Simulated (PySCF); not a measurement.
# SiH3F (SiFH3): PBE0/STO-6G

Aim: the vertical singlet–triplet gap of SiH3F (SiFH3) at PBE0/STO-6G, from 2 runs. 

Program for the calculation: PySCF 2.14.0.

10 further runs of the same task are left out: 1 that didn't finish, 9 set aside as unsound or not needed.

## 1. The molecule

SiH3F has 5 atoms, charge 0, and is taken as a singlet. SMILES: `[H][Si]([H])([H])F`. The shape is that of a GFN2-xTB optimisation.

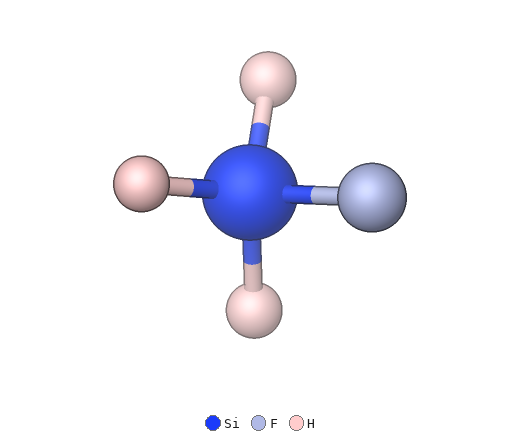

The structure, seen from a chosen angle (silicon blue, fluorine light blue, hydrogen pink).

## 2. A single-point energy at PBE0/STO-6G

calc.py reads:

```python
# SiFH3
from pyscf import gto, dft

mol = gto.Mole()
mol.atom = [
    ('Si', (-0.000700, 0.001210, -0.093590)),
    ('F', (0.010860, -0.019140, 1.511980)),
    ('H', (1.400270, 0.011030, -0.482220)),
    ('H', (-0.709280, 1.218920, -0.453380)),
    ('H', (-0.701150, -1.212020, -0.482790)),
]
mol.verbose = 4
mol.max_memory = 1860
mol.basis = 'sto-6g'
mol.build()

mf = dft.RKS(mol, xc='pbe0')
mf.grids.level = 5
mf.conv_tol = 1e-10
mf.kernel()
if not mf.converged:
    mf = mf.newton().run(mf.mo_coeff, mf.mo_occ)

energy = mf.e_tot
print('E(%s) = %.9f' % ('PBE0', energy))
```

Command:

```
OMP_NUM_THREADS=1 python calc.py
```

Log:

```text
PySCF version 2.14.0

[INPUT] num. atoms = 5
[INPUT] num. electrons = 26
[INPUT] charge = 0
[INPUT] spin (= nelec alpha-beta = 2S) = 0
[INPUT] symmetry False subgroup None
[INPUT] Mole.unit = angstrom
[INPUT] Symbol           X                Y                Z      unit          X                Y                Z       unit  Magmom
[INPUT]  1 Si    -0.000700000000   0.001210000000  -0.093590000000 AA   -0.001322808287   0.002286568611  -0.176859467998 Bohr   0.0
[INPUT]  2 F      0.010860000000  -0.019140000000   1.511980000000 AA    0.020522425713  -0.036169358024   2.857228105820 Bohr   0.0
[INPUT]  3 H      1.400270000000   0.011030000000  -0.482220000000 AA    2.646126800445   0.020843679154  -0.911263731788 Bohr   0.0
[INPUT]  4 H     -0.709280000000   1.218920000000  -0.453380000000 AA   -1.340344945632   2.303424967755  -0.856764030355 Bohr   0.0
[INPUT]  5 H     -0.701150000000  -1.212020000000  -0.482790000000 AA   -1.324981472239  -2.290385857495  -0.912340875679 Bohr   0.0

nuclear repulsion = 63.339569047753
number of shells = 11
number of NR pGTOs = 102
number of NR cGTOs = 17
basis = sto-6g
ecp = {}

******** <class 'pyscf.dft.rks.RKS'> ********
method = RKS
initial guess = minao
damping factor = 0
level_shift factor = 0
DIIS = <class 'pyscf.scf.diis.CDIIS'>
diis_start_cycle = 1
diis_space = 8
diis_damp = 0
SCF conv_tol = 1e-10
SCF conv_tol_grad = None
SCF max_cycles = 50
direct_scf = True
direct_scf_tol = 1e-13
XC library pyscf.dft.libxc version 7.0.0
    S. Lehtola, C. Steigemann, M. J.T. Oliveira, and M. A.L. Marques.,  SoftwareX 7, 1–5 (2018)
XC functionals = pbe0
radial grids:
    Treutler-Ahlrichs [JCP 102, 346 (1995); DOI:10.1063/1.469408] (M4) radial grids

becke partition: Becke, JCP 88, 2547 (1988); DOI:10.1063/1.454033
pruning grids: <function nwchem_prune>
grids dens level: 5
symmetrized grids: False
atomic radii adjust function: <function treutler_atomic_radii_adjust>
small_rho_cutoff = 0
Set gradient conv threshold to 1e-05
Initial guess from minao.
tot grids = 158056
init E= -389.183009523083
  HOMO = -0.358182023672328  LUMO = 0.162538274715949  gap/eV = 14.16952
cycle= 1 E= -389.286021307267  delta_E= -0.103  |g|= 0.378  |ddm|= 2.25
  HOMO = -0.0404747040452029  LUMO = 0.243877162887428  gap/eV = 7.73761
cycle= 2 E= -389.281383362446  delta_E= 0.00464  |g|= 0.467  |ddm|= 1.46
  HOMO = -0.184247708402516  LUMO = 0.276933412404528  gap/eV = 12.54938
cycle= 3 E= -389.356079275983  delta_E= -0.0747  |g|= 0.0183  |ddm|= 0.727
  HOMO = -0.184649183661814  LUMO = 0.281044511853315  gap/eV = 12.67217
cycle= 4 E= -389.356194860679  delta_E= -0.000116  |g|= 0.00525  |ddm|= 0.0359
  HOMO = -0.187918082671963  LUMO = 0.280469323549764  gap/eV = 12.74547
cycle= 5 E= -389.356207500902  delta_E= -1.26e-05  |g|= 0.000252  |ddm|= 0.0116
  HOMO = -0.187772053948334  LUMO = 0.280517486434137  gap/eV = 12.74281
cycle= 6 E= -389.356207533881  delta_E= -3.3e-08  |g|= 3.11e-05  |ddm|= 0.000555
  HOMO = -0.187754199745802  LUMO = 0.280514185086788  gap/eV = 12.74223
cycle= 7 E= -389.356207534302  delta_E= -4.21e-10  |g|= 6.04e-07  |ddm|= 5.63e-05
  HOMO = -0.187753936812032  LUMO = 0.280514231767193  gap/eV = 12.74223
cycle= 8 E= -389.356207534302  delta_E= -3.98e-13  |g|= 8.05e-08  |ddm|= 1.41e-06
  HOMO = -0.187754019988561  LUMO = 0.280514229122039  gap/eV = 12.74223
Extra cycle  E= -389.356207534302  delta_E= 4.55e-13  |g|= 6.22e-08  |ddm|= 2.68e-07
converged SCF energy = -389.356207534302
E(PBE0) = -389.356207534
```

It took 2.9 s on 1 thread of Arm Neoverse V1, shared host; peak memory 0.19 GiB.

## 3. The triplet

job.py reads:

```python
from pyscf import gto, dft

mol = gto.M(
    atom=[
    ('Si', (-0.000700, 0.001210, -0.093590)),
    ('F', (0.010860, -0.019140, 1.511980)),
    ('H', (1.400270, 0.011030, -0.482220)),
    ('H', (-0.709280, 1.218920, -0.453380)),
    ('H', (-0.701150, -1.212020, -0.482790)),
],
    verbose=3,
    spin=2,
    basis='sto-6g',
    max_memory=1860,
    charge=0,
)

calc0 = dft.UKS(mol, xc='pbe0')
calc0.conv_tol = 1e-10
calc0.grids.level = 5
calc0.kernel()
if not calc0.converged:
    calc0 = calc0.newton().run(calc0.mo_coeff, calc0.mo_occ)

energy = calc0.e_tot
print('E = %.10f Eh' % energy)
```

Command:

```
OMP_NUM_THREADS=1 python job.py
```

Log:

```text
WARN: HOMO 0.162538274715947 >= LUMO -0.358182023672328

WARN: HOMO 0.191158955957203 >= LUMO 0.127222212489688

WARN: HOMO 0.218549283271493 >= LUMO -0.0360086408572126

WARN: HOMO 0.208285764687601 >= LUMO -0.0974145192267298

WARN: HOMO 0.191817583823646 >= LUMO -0.104212351395557

WARN: HOMO 0.177043895224886 >= LUMO -0.110295707002019

WARN: HOMO 0.174755242972538 >= LUMO -0.115522951559632

WARN: HOMO 0.173187692300431 >= LUMO -0.117357719075333

WARN: HOMO 0.173084498512912 >= LUMO -0.11746812436269

WARN: HOMO 0.17298820059366 >= LUMO -0.117614124902245

WARN: HOMO 0.1730028559845 >= LUMO -0.117640929536752

WARN: HOMO 0.172998561048799 >= LUMO -0.117646644737517

WARN: HOMO 0.172998486517406 >= LUMO -0.117645975675174

WARN: HOMO 0.172998968650713 >= LUMO -0.11764518710956

WARN: HOMO 0.172998917033333 >= LUMO -0.117644211815723

WARN: HOMO 0.172998979125359 >= LUMO -0.117644228786204

WARN: HOMO 0.172998910532993 >= LUMO -0.11764425428057

WARN: HOMO 0.17299876574471 >= LUMO -0.117642350690366

WARN: HOMO 0.172998244701946 >= LUMO -0.117629051005161

WARN: HOMO 0.172998311151588 >= LUMO -0.117630741877469

WARN: HOMO 0.172998217008492 >= LUMO -0.117596286575077

WARN: HOMO 0.172998195623198 >= LUMO -0.117600834813152

WARN: HOMO 0.172998113016214 >= LUMO -0.117606299907786

WARN: HOMO 0.172998154759435 >= LUMO -0.117614226355466

WARN: HOMO 0.172999647212741 >= LUMO -0.117565252024326

WARN: HOMO 0.172999420484273 >= LUMO -0.117586172984399

WARN: HOMO 0.172999570437481 >= LUMO -0.117640419168133

WARN: HOMO 0.172999446442799 >= LUMO -0.117632900834933

WARN: HOMO 0.172999431189671 >= LUMO -0.117646630784494

WARN: HOMO 0.173000188652572 >= LUMO -0.117640910468395

converged SCF energy = -388.970715577895  <S^2> = 2.0017399  2S+1 = 3.0011597
E = -388.9707155779 Eh
```

Run time: 12 s. Hardware: 1 thread of Arm Neoverse V1, shared host; peak memory 0.2 GiB.

## 4. Results

Level: PBE0/STO-6G.

| quantity | value |
| --- | --- |
| singlet: total energy | -389.35621 Eh |
| singlet: dipole moment | 1.05 D |
| singlet: HOMO energy | -5.11 eV |
| singlet: LUMO energy | 7.63 eV |
| singlet: HOMO–LUMO gap | 12.74 eV |
| triplet: total energy | -388.97072 Eh |
| triplet: dipole moment | 1.34 D |
| triplet: ⟨S²⟩ | 2.002 |
| vertical energy of the triplet above the singlet | 10.490 eV |

At this shape the triplet lies 10.49 eV (242 kcal/mol) above the singlet. In a minimal basis such a difference can be off by several eV, whatever the method. Mulliken charges (singlet) run from -0.28 on F2 to +0.68 on Si1.
